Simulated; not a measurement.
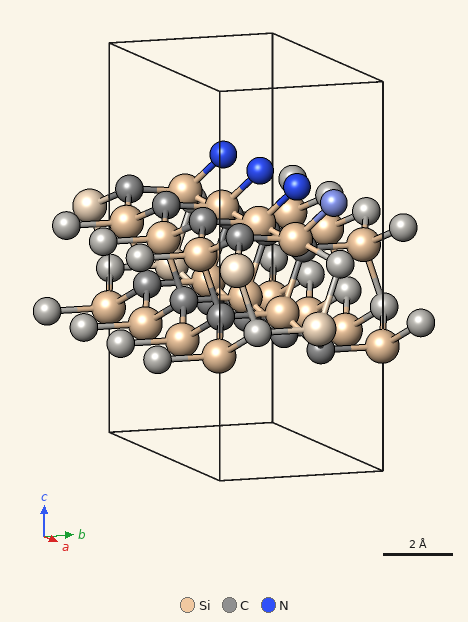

The structure as given in the input (ball-and-stick view of the 3 × 1 repeat of the cell, with the vacuum cut short, seen slightly off an axis; neighbours outside the cell are drawn fainter). An atom can appear more than once, as a periodic image.

Geometry relaxation of Si4C4N (part 1 of 3)

Si4C4N (slab, 9 atoms in the cell), computed with DFT PBE, scalar-relativistic, plane waves, PAW, PAW set soft_1, spin-polarised.

The structure derives from an entry of the Crystallography Open Database. The input holds or restrains some coordinates. Forces given for the steps count only the free coordinates.

## The program's output
```
Engine: dft, x86_64-unknown-linux-gnu
Pseudopotentials: kind: paw
Pseudopotential: Si, paw, valence charge 4, recommended cutoff 420 eV (normal), [file]
Pseudopotential: C, paw, valence charge 4, recommended cutoff 420 eV (normal), [file]
Pseudopotential: N, paw, valence charge 5, recommended cutoff 420 eV (normal), [file]
Functional definition: PBE
  parameter kappa = 0.804
  parameter beta = 0.06672455060314922
  exchange = pbe_x(kappa = kappa, mu = beta*pi^2/3)
  correlation = pbe_c(beta = beta)
Crystal: 9 atoms, lattice volume = 297.587 Å³
Basis set: ecut = 420 eV, 5805 PW (Γ), exchange–correlation on 48×72×256 points (8 copies of the dense FFT grid, shifted against one another)
Bands: 29, of which v1, the nominal top of the filled ones, is band 19 counted from 1 (18 counted from 0)
Symmetry: 1 space group operations
k-points: 23 of 45 (time reversal used)
Non-local potential: Si, projectors of the file, l = 0: 2, l = 1: 2, l = 2: 1
Non-local potential: C, projectors of the file, l = 0: 2, l = 1: 2, l = 2: 1
Non-local potential: N, projectors of the file, l = 0: 2, l = 1: 2, l = 2: 1
PAW form: soft (Blöchl's): semilocal exchange-correlation on the pseudo side does not see the compensation charge
PAW one-centre angular grid: Si, 110 points (default); XC on 64 Gauss nodes
PAW one-centre angular grid: C, 110 points (default); XC on 64 Gauss nodes
PAW one-centre angular grid: N, 110 points (default); XC on 64 Gauss nodes
Initial density: superposition of atomic densities (neutral atoms: chi_scale 0, normalization atom)
Starting moments: Σ|m| = 3 μB on 1 of 9 sites
Initial wavefunctions: pseudopotential atomic-orbital guess
Functional: x = pbe(κ = 0.804, μ = 0.2195149727645171), c = pbe(β = 0.06672455060314922)
SCF iter   1: F=—  HF=-3930.588553 eV  |F-HF|=—  |Δ(HF+E_count)|=         —  Δρ=5.01e-2 (↑4.77e-2 ↓5.01e-2)  dr2=2.98e1  dr2_m=1.75e0  M=1.000 μB ∫|m|=1.550 μB  β_m=0.30  ethr=3.10e-3  p=0.000 e·Å  D=6.01e-7 V/Å  ΔV_dip=-0.00 eV  dr2_dipole=4.44e-1  V_vac-E_F(+/−)=8.05/8.05 eV  ⟨swp⟩=10.4  Hψ=10144  notcnv=0  defer=46
efield: sawtooth ramp at fractional position 0.8094 (placed from the atoms, in the widest stretch of the axis that holds none; the zero of the levels goes with the place), width 0.0400; the density the first Hamiltonian is built on has a dipole p = 0.000 e·Å; the dipole correction subtracts the counter field D = 6.01e-7 V/Å, which shifts the + side's vacuum level by -0.00 eV against the − side's; the planar-averaged density in the ramp window peaks in size at 9.5e-7 e/Å³
preconditioner: auto → Resta (q_TF=auto, 1.927 Å⁻¹)  ε∞=2.2  [insulator: Δε(μ)=0.632 eV  Ē_g=12.113 eV  σ=0.050 eV  W_gap=1.00  n_scr=28 (ndim 8)  ℏωp=13.1 eV  f_vac=0.580  D(μ)=0.00/eV (n_scr^D=0)  ε∞_Penn≈2.2  vacuum switching on, ρ_ref=1.1e-2 e/Å³]
spin=Collinear: Resta preconditioning applied to the charge; magnetization (m = ρ↑ − ρ↓) channel mixes plain (no charge-response kernel on spin).
SCF iter   2: F=—  HF=-3924.273853 eV  |F-HF|=—  |Δ(HF+E_count)|=    6.31e0  Δρ=2.95e-2 (↑2.39e-2 ↓2.95e-2)  dr2=4.16e0  dr2_m=1.07e0  M=1.000 μB ∫|m|=1.429 μB  β_m=0.30  ethr=3.10e-3  p=-0.176 e·Å  D=-1.07e-1 V/Å  ΔV_dip=2.03 eV  dr2_dipole=4.70e-2  V_vac-E_F(+/−)=7.80/5.76 eV  ⟨swp⟩=5.1  Hψ=4035  notcnv=0  defer=234  κ⁻¹=1.0e0(r=1)
SCF iter   3: F=—  HF=-3923.755202 eV  |F-HF|=—  |Δ(HF+E_count)|=   5.19e-1  Δρ=2.19e-2 (↑1.58e-2 ↓2.19e-2)  dr2=1.36e0  dr2_m=6.93e-1  M=1.000 μB ∫|m|=1.335 μB  β_m=0.30  ethr=3.10e-3  p=-0.110 e·Å  D=-6.70e-2 V/Å  ΔV_dip=1.27 eV  dr2_dipole=1.64e-1  V_vac-E_F(+/−)=7.01/5.74 eV  ⟨swp⟩=3.1  Hψ=2630  notcnv=0  defer=248  κ⁻¹=1.6e-1(r=2)
SCF iter   4: F=—  HF=-3923.869718 eV  |F-HF|=—  |Δ(HF+E_count)|=   1.15e-1  Δρ=1.49e-2 (↑1.49e-2 ↓1.31e-2)  dr2=9.26e-1  dr2_m=3.93e-1  M=1.000 μB ∫|m|=1.267 μB  β_m=0.30  ethr=3.10e-3  p=-0.191 e·Å  D=-1.16e-1 V/Å  ΔV_dip=2.21 eV  dr2_dipole=2.23e-1  V_vac-E_F(+/−)=7.19/4.99 eV  ⟨swp⟩=3.2  Hψ=1908  notcnv=0  defer=248  κ⁻¹=3.0e-2(r=3)
SCF iter   5: F=—  HF=-3923.906032 eV  |F-HF|=—  |Δ(HF+E_count)|=   3.63e-2  Δρ=1.05e-2 (↑1.04e-2 ↓1.05e-2)  dr2=1.74e-1  dr2_m=2.60e-1  M=1.000 μB ∫|m|=1.223 μB  β_m=0.30  ethr=2.50e-3  p=-0.126 e·Å  D=-7.65e-2 V/Å  ΔV_dip=1.45 eV  dr2_dipole=3.45e-2  V_vac-E_F(+/−)=6.74/5.29 eV  ⟨swp⟩=2.7  Hψ=1676  notcnv=0  defer=236  κ⁻¹=3.5e-3(r=4)
SCF iter   6: F=—  HF=-3923.974161 eV  |F-HF|=—  |Δ(HF+E_count)|=   6.81e-2  Δρ=8.00e-3 (↑8.00e-3 ↓7.92e-3)  dr2=2.69e-2  dr2_m=1.63e-1  M=0.999 μB ∫|m|=1.185 μB  β_m=0.30  ethr=4.70e-4  p=-0.152 e·Å  D=-9.25e-2 V/Å  ΔV_dip=1.75 eV  dr2_dipole=3.45e-4  V_vac-E_F(+/−)=6.76/5.01 eV  ⟨swp⟩=3.4  Hψ=2001  notcnv=0  defer=237  κ⁻¹=1.1e-3(r=5)
SCF iter   7: F=—  HF=-3924.023897 eV  |F-HF|=—  |Δ(HF+E_count)|=   4.97e-2  Δρ=6.32e-3 (↑6.32e-3 ↓5.94e-3)  dr2=1.47e-2  dr2_m=1.01e-1  M=1.000 μB ∫|m|=1.159 μB  β_m=1.20  ethr=7.27e-5  p=-0.147 e·Å  D=-8.92e-2 V/Å  ΔV_dip=1.69 eV  dr2_dipole=3.99e-3  V_vac-E_F(+/−)=6.74/5.05 eV  ⟨swp⟩=2.3  Hψ=2148  notcnv=0  defer=237
Mixer restart at iter 7: flushing history
spin-set hold released at iteration 7 (site moments contracting): the magnetisation degrees of freedom join the quasi-Newton model from the next iteration; the mixer history was flushed
SCF iter   8: F=—  HF=-3924.095947 eV  |F-HF|=—  |Δ(HF+E_count)|=   7.20e-2  Δρ=3.30e-3 (↑1.44e-3 ↓3.30e-3)  dr2=4.86e-2  dr2_m=9.94e-3  M=0.983 μB ∫|m|=1.076 μB  β_m=1.20  ethr=3.98e-5  p=-0.163 e·Å  D=-9.90e-2 V/Å  ΔV_dip=1.88 eV  dr2_dipole=2.51e-5  V_vac-E_F(+/−)=6.86/4.98 eV  ⟨swp⟩=3.3  Hψ=2981  notcnv=0  defer=237  κ⁻¹=1.0e0(r=1)
density mixer auto → broyden: gapped, with many states about μ (density of states about μ 0.78 of a free-electron gas's, 28 screened modes)
SCF iter   9: F=—  HF=-3924.101007 eV  |F-HF|=—  |Δ(HF+E_count)|=   5.06e-3  Δρ=1.67e-3 (↑1.24e-3 ↓1.67e-3)  dr2=1.43e-2  dr2_m=2.08e-3  M=0.995 μB ∫|m|=1.069 μB  β_m=1.20  ethr=3.98e-5  p=-0.162 e·Å  D=-9.86e-2 V/Å  ΔV_dip=1.87 eV  dr2_dipole=5.88e-4  V_vac-E_F(+/−)=6.89/5.02 eV  ⟨swp⟩=2.5  Hψ=2352  notcnv=0  defer=231  κ⁻¹=1.1e-1(r=2)
SCF iter  10: F=—  HF=-3924.108924 eV  |F-HF|=—  |Δ(HF+E_count)|=   7.92e-3  Δρ=9.39e-4 (↑9.39e-4 ↓7.75e-4)  dr2=1.33e-2  dr2_m=6.12e-5  M=0.998 μB ∫|m|=1.058 μB  β_m=1.20  ethr=3.86e-5  p=-0.171 e·Å  D=-1.04e-1 V/Å  ΔV_dip=1.98 eV  dr2_dipole=3.69e-3  V_vac-E_F(+/−)=6.93/4.96 eV  ⟨swp⟩=2.5  Hψ=2064  notcnv=0  defer=231  κ⁻¹=1.1e-1(r=3)
SCF iter  11: F=—  HF=-3924.110510 eV  |F-HF|=—  |Δ(HF+E_count)|=   1.59e-3  Δρ=7.72e-4 (↑6.08e-4 ↓7.72e-4)  dr2=4.60e-3  dr2_m=1.45e-4  M=0.998 μB ∫|m|=1.058 μB  β_m=1.20  ethr=3.60e-5  p=-0.164 e·Å  D=-9.98e-2 V/Å  ΔV_dip=1.89 eV  dr2_dipole=4.27e-4  V_vac-E_F(+/−)=6.91/5.01 eV  ⟨swp⟩=1.1  Hψ=1293  notcnv=0  defer=230  κ⁻¹=6.2e-3(r=4)
SCF iter  12: F=—  HF=-3924.115751 eV  |F-HF|=—  |Δ(HF+E_count)|=   5.24e-3  Δρ=1.94e-4 (↑1.77e-4 ↓1.94e-4)  dr2=2.59e-4  dr2_m=6.60e-6  M=0.998 μB ∫|m|=1.051 μB  β_m=1.20  ethr=1.24e-5  p=-0.166 e·Å  D=-1.01e-1 V/Å  ΔV_dip=1.92 eV  dr2_dipole=5.17e-9  V_vac-E_F(+/−)=6.92/5.00 eV  ⟨swp⟩=2.1  Hψ=2087  notcnv=0  defer=230  κ⁻¹=1.4e-3(r=5)
SCF iter  13: F=—  HF=-3924.116578 eV  |F-HF|=—  |Δ(HF+E_count)|=   8.27e-4  Δρ=6.87e-5 (↑6.87e-5 ↓6.77e-5)  dr2=2.80e-5  dr2_m=1.89e-6  M=0.997 μB ∫|m|=1.048 μB  β_m=1.20  ethr=7.00e-7  p=-0.166 e·Å  D=-1.01e-1 V/Å  ΔV_dip=1.92 eV  dr2_dipole=8.94e-7  V_vac-E_F(+/−)=6.92/5.00 eV  ⟨swp⟩=2.2  Hψ=2081  notcnv=0  defer=230  κ⁻¹=1.2e-4(r=6)
SCF iter  14: F=—  HF=-3924.116638 eV  |F-HF|=—  |Δ(HF+E_count)|=   6.02e-5  Δρ=3.66e-5 (↑3.66e-5 ↓3.10e-5)  dr2=6.91e-6  dr2_m=1.64e-7  M=0.997 μB ∫|m|=1.047 μB  β_m=1.20  ethr=4.22e-8  p=-0.166 e·Å  D=-1.01e-1 V/Å  ΔV_dip=1.91 eV  dr2_dipole=1.86e-8  V_vac-E_F(+/−)=6.91/5.00 eV  ⟨swp⟩=29.0  Hψ=17659  notcnv=0  κ⁻¹=2.9e-5(r=7)
SCF iter  15: F=-3924.116648 eV  HF=-3924.116648 eV  |F-HF|=3.22e-7  |Δ(HF+E_count)|=   9.84e-6  Δρ=1.48e-5 (↑1.28e-5 ↓1.48e-5)  dr2=8.21e-7  dr2_m=4.56e-8  M=0.997 μB ∫|m|=1.046 μB  ethr=1.87e-8  p=-0.166 e·Å  D=-1.01e-1 V/Å  ΔV_dip=1.91 eV  dr2_dipole=1.35e-8  V_vac-E_F(+/−)=6.91/5.00 eV  ⟨swp⟩=16.5  Hψ=12686  notcnv=0
SCF 1 converged in 15 iterations: F = -3924.116648 eV  dr2 = 8.21e-7
  greatest PAW one-centre occupation: 0.846 electrons in one spin orbital (limit 2), on the N atom at site 8 (counted from 0), in its partial waves of l = 0
relax step   1: F+E_penalty+E_count = -3924.11664785 eV  Δ(F+E_penalty+E_count) = +0.000e0 eV  max|allowed force component| = 1.974e0 eV/Å  Δτ_max = 0.0000 Å  (15 SCF iters, dr2 threshold 1.56e-5 eV, accepted)
Initial density: handed on by an earlier stage of this run
Starting moments: Σ|m| = 3 μB on 1 of 9 sites; this step starts from the density that it was given
Initial wavefunctions: those handed on with the density
iter 1 solved again at ethr=2.68e-4 eV; its pass at ethr=3.10e-3 eV (dr2=9.93e-2 eV) is discarded
```

The PBE relaxation behind this (9 atoms in its input) took 94 s of wall time on 2 threads of Intel Xeon 6975P-C (Granite Rapids), with a peak memory of 0.72 GiB. The command was `dft run input.yaml --threads 2 --pin off --max-ram 6144MiB --backend cpu --events-out ev --progress --plain --runs-dir out`. The host was shared, and the program was a development build.
